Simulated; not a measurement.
**Single-point calculation of LuBeSi4**

System: LuBeSi4 (F-43m, 6 atoms in the cell).
Method: DFT, PBE, dispersion d4, plane waves, PAW, no spin polarisation.

The structure was made by a generator, so it may or may not be a known phase. Figures and captions count atoms from 1; the log counts them from 0 in places.

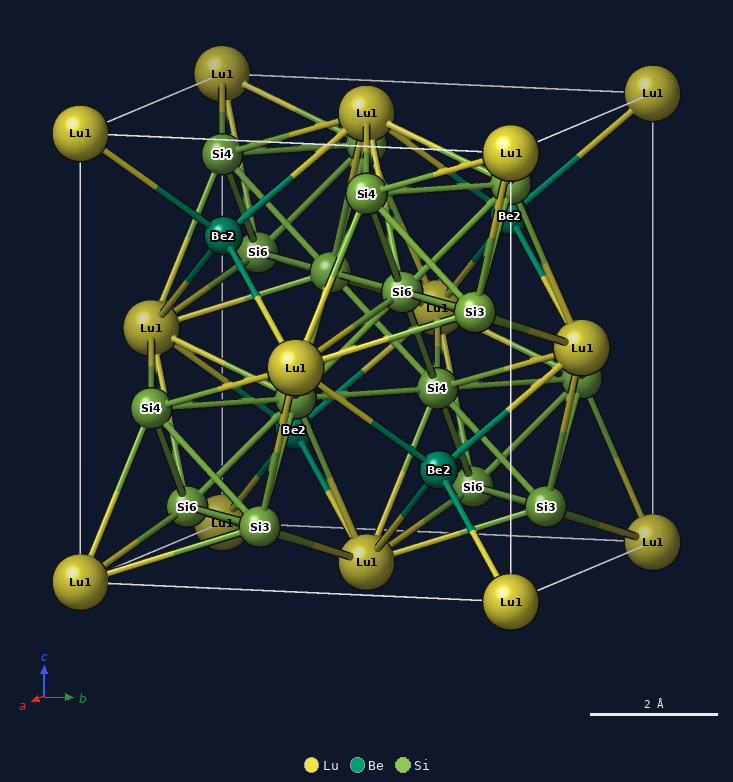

Fig. 1: The structure as given in the input (ball-and-stick view of the cell 4 times as large as that of the calculation, set on its symmetry axes, seen slightly off an axis; atoms are numbered from 1 in the order of the input).

## Input file
```yaml
crystal:
  lattice:
    - [0.0, 3.5765314533, 3.5765314533]
    - [3.5765314533, 0.0, 3.5765314533]
    - [3.5765314533, 3.5765314533, 0.0]
  atoms:
    - { symbol: Lu, position: [0.0, 0.0, 0.0] }
    - { symbol: Be, position: [0.75, 0.75, 0.75] }
    - { symbol: Si, position: [0.8718251487, 0.3760582838, 0.3760582838] }
    - { symbol: Si, position: [0.3760582838, 0.3760582838, 0.3760582838] }
    - { symbol: Si, position: [0.3760582838, 0.8718251487, 0.3760582838] }
    - { symbol: Si, position: [0.3760582838, 0.3760582838, 0.8718251487] }
basis:
  ecutwfc: 420
kpoints:
  mp_grid: { grid: [5, 5, 5] }
hamiltonian:
  xc: pbe
  dispersion: d4
scf:
  occupations: { method: gaussian, width: 0.1 }
output:
  forces: true
  eigenvalues: true
  stress: true
```

Run on 1 thread of Intel Xeon (Granite Rapids), 16 GiB of memory available, shared host.

Run as:
```bash
dft run input.yaml --threads 1 --pin off --max-ram 2560MiB --backend cpu --events-out ev --progress --plain --runs-dir out
```

## Log
```
Engine: dft, x86_64-unknown-linux-gnu
Pseudopotentials: kind: paw
Pseudopotential: Lu, paw, valence charge 25, recommended cutoff 420 eV (normal), Lu.paw
Pseudopotential: Be, paw, valence charge 2, recommended cutoff 420 eV (normal), Be.paw
Pseudopotential: Si, paw, valence charge 4, recommended cutoff 420 eV (normal), Si.paw
Functional definition: PBE
  parameter kappa = 0.804
  parameter beta = 0.06672455060314922
  exchange = pbe_x(kappa = kappa, mu = beta*pi^2/3)
  correlation = pbe_c(beta = beta)
Crystal: 6 atoms, lattice volume = 91.499 Å³
Basis set: ecut = 420 eV, 1807 PW (Γ), exchange–correlation on 72×72×72 points (8 copies of the dense FFT grid, shifted against one another)
Bands: 28, of which v1, the nominal top of the filled ones, is band 22 counted from 1 (21 counted from 0)
Symmetry: 24 space group operations
Space group: F-43m (ITA 216), of the structure as read, at distance tolerance 4.5e-5 Å
k-points: 10 of 125 (time reversal used)
Non-local potential: Lu, projectors of the file, l = 0: 3, l = 1: 2, l = 2: 2, l = 3: 3
Non-local potential: Be, projectors of the file, l = 0: 2, l = 1: 2, l = 2: 1
Non-local potential: Si, projectors of the file, l = 0: 2, l = 1: 2, l = 2: 2
PAW form: soft (Blöchl's): semilocal exchange-correlation on the pseudo side does not see the compensation charge
PAW one-centre angular grid: Lu, 590 points (default); XC on 64 Gauss nodes
PAW one-centre angular grid: Be, 110 points (default); XC on 64 Gauss nodes
PAW one-centre angular grid: Si, 110 points (default); XC on 64 Gauss nodes
Initial density: superposition of atomic densities (neutral atoms: chi_scale 0, normalization atom), corrected by the library's trained network
Initial wavefunctions: pseudopotential atomic-orbital guess
Functional: x = pbe(κ = 0.804, μ = 0.2195149727645171), c = pbe(β = 0.06672455060314922)
SCF iter   1: F=—  HF=-17369.994128 eV  |F-HF|=—  |Δ(HF+E_count)|=         —  Δρ=3.90e-3  dr2=1.63e-2  ethr=1.77e-3  ⟨swp⟩=8.1  Hψ=1792  notcnv=0
preconditioner: auto → Kerker (q_TF=auto, 2.406 Å⁻¹)  [metal: Δε(μ)=0.076 eV  Ē_g=7.456 eV  σ=0.100 eV  W_gap=0.40  n_scr=14 (ndim 8)  ℏωp=23.0 eV  f_vac=0.000  D(μ)=4.19/eV (n_scr^D=26)]
SCF iter   2: F=—  HF=-17369.993405 eV  |F-HF|=—  |Δ(HF+E_count)|=   7.23e-4  Δρ=2.07e-3  dr2=3.96e-3  ethr=3.80e-5  ⟨swp⟩=2.6  Hψ=605  notcnv=0
SCF iter   3: F=—  HF=-17369.992471 eV  |F-HF|=—  |Δ(HF+E_count)|=   9.34e-4  Δρ=1.47e-3  dr2=2.20e-3  ethr=9.21e-6  ⟨swp⟩=2.6  Hψ=541  notcnv=0
SCF iter   4: F=—  HF=-17369.991591 eV  |F-HF|=—  |Δ(HF+E_count)|=   8.80e-4  Δρ=3.38e-4  dr2=9.28e-5  ethr=5.11e-6  ⟨swp⟩=2.0  Hψ=478  notcnv=0
SCF iter   5: F=—  HF=-17369.991610 eV  |F-HF|=—  |Δ(HF+E_count)|=   1.90e-5  Δρ=1.09e-4  dr2=1.21e-5  ethr=2.16e-7  ⟨swp⟩=2.9  Hψ=489  notcnv=0
SCF iter   6: F=—  HF=-17369.991601 eV  |F-HF|=—  |Δ(HF+E_count)|=   8.26e-6  Δρ=3.09e-5  dr2=9.07e-7  ethr=2.81e-8  ⟨swp⟩=2.3  Hψ=493  notcnv=0
SCF iter   7: F=-17369.991603 eV  HF=-17369.991603 eV  |F-HF|=4.55e-8  |Δ(HF+E_count)|=   1.08e-6  Δρ=9.81e-6  dr2=8.81e-8  ethr=2.33e-10  ⟨swp⟩=11.9  Hψ=2170  notcnv=0
SCF 1 converged in 7 iterations: F = -17369.991603 eV  dr2 = 8.81e-8
  greatest PAW one-centre occupation: 0.998 electrons in one spin orbital (limit 2), on the Lu atom at site 0 (counted from 0), in its partial waves of l = 0
```

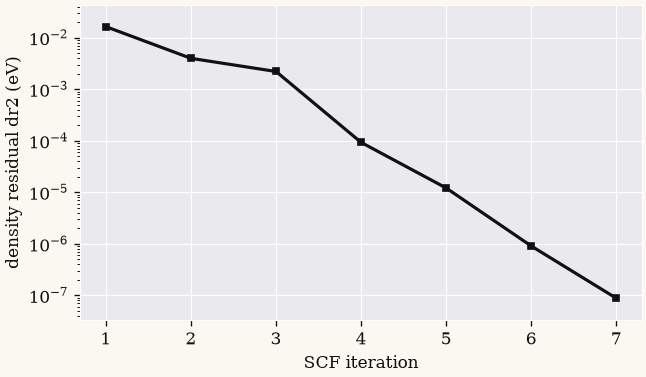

Fig. 2: Convergence of the self-consistent field: density residual dr2 against the SCF iteration. The residual falls at every step.

```
SCF converged after 7 iterations
Free energy (F): -17369.991603 eV
Harris-Foulkes:  -17369.991603 eV  (|F-HF|=4.55e-8)
Internal energy: -17369.970453 eV  (E = F + TS)
E sigma→0 (E₀):  -17369.981028 eV
Entropy (-TS):   -0.021150 eV (-3.525 meV/atom)
Fermi energy:    11.896674 eV
--- Per-component energies (eV) ---
  E_band       = 64.447570
  E_kinetic    = 607.778826
  E_local      = -8088.299881  (includes V_loc(G=0)·N_el)
  E_nonlocal   = 680.007071
  E_hartree    = 3497.235541
  E_xc         = -463.734962
  E_vxc        = -472.999985  (∫ρ·V_xc dr)
  E_paw        = -9482.604884  (= ΣΔE_a)
  E_vpaw       = 343.506172  (= ΣTr[D̂ρ^β])
  E_aug_tail   = 0.000062  (compensation charges beyond the density's cutoff)
  E_ewald      = -4118.238092
  E_disp       = -2.114134  (pairwise vdW)
  E_smearing   = -0.021150  (= −TS)
  E_closure    = -0.000000  (closes the sum)
  Σ components = -17369.991603   (vs F -17369.991603, Δ=0.00e0)
--- Forces (eV/Å), atoms counted from 1 ---
  atom   1  Lu     0.00000000     0.00000000     0.00000000
  atom   2  Be     0.00000000    -0.00000000     0.00000000
  atom   3  Si     0.01104691    -0.01104691    -0.01104691
  atom   4  Si     0.01104691     0.01104691     0.01104691
  atom   5  Si    -0.01104691     0.01104691    -0.01104691
  atom   6  Si    -0.01104691    -0.01104691     0.01104691
  max |Σ_I F_I| component: 6.77e-17 eV/Å
--- Stress (GPa, compression-positive) ---
       -2.939029       0.000000       0.000000
       -0.000000      -2.939029       0.000000
       -0.000000       0.000000      -2.939029
  P = ⅓ Tr σ = -2.9390 GPa (-29.390 kbar)
--- Band table (eV; the first three rows and the last of 10) ---
  k-point 0: bands = ["-43.9865", "-14.7423", "-14.7423", "-14.7423", "-1.5060", "4.7353", "6.2794", "6.2794", "6.2794", "6.9959", "6.9959", "6.9959", "7.1568", "7.1568", "7.1568", "7.1603", "7.5151", "7.5151", "7.5151", "8.8537", "8.8537", "9.5830", "12.7949", "12.7949", "12.7949", "16.6190", "17.4664", "17.4664"]
  k-point 1: bands = ["-43.9865", "-14.7484", "-14.7431", "-14.7431", "-1.1944", "3.4782", "5.8598", "5.8666", "5.8666", "7.0873", "7.0873", "7.1104", "7.1571", "7.1669", "7.1669", "7.1727", "7.6436", "7.6436", "8.7079", "9.4362", "9.4362", "10.9110", "11.8808", "13.1029", "13.1029", "16.3024", "16.3024", "17.0318"]
  k-point 2: bands = ["-43.9864", "-14.7583", "-14.7444", "-14.7444", "-0.4110", "1.8385", "5.4459", "5.4459", "5.4630", "7.0887", "7.0887", "7.1422", "7.1469", "7.1469", "7.1577", "7.1829", "7.9195", "7.9195", "10.1635", "10.5334", "10.5334", "11.2351", "13.0595", "13.0595", "14.0836", "14.8756", "15.3302", "15.3302"]
  k-point 9: bands = ["-43.9864", "-14.7558", "-14.7510", "-14.7475", "0.2416", "1.3941", "3.8766", "4.5411", "6.9910", "7.1030", "7.1352", "7.1387", "7.1434", "7.1450", "7.1661", "7.4800", "7.8911", "8.2617", "9.7452", "10.7044", "11.3298", "12.4118", "13.1467", "13.8817", "14.1131", "14.7417", "15.3850", "15.7705"]
```

## Summary

| quantity | value |
| --- | --- |
| outcome | converged |
| space group (tolerance 0.01 Å) | F-43m (216) |
| electrons treated | 43 |
| free energy | −17369.9916 eV |
| Fermi energy | 11.897 eV |
| gap on the k-point mesh | none (metallic) |
| pressure | −2.94 GPa |
| largest force (length of the vector) | 0.019 eV/Å |
| wall time | 2.1 s |
| peak memory | 0.35 GiB |

Settings chosen away from the usual ones: hamiltonian.dispersion set to d4; kpoints.mp_grid.grid set to [5, 5, 5] (from [10, 10, 10]). These settings are looser than, or depart from, a standard set-up, so the numbers are not reference values for this system.
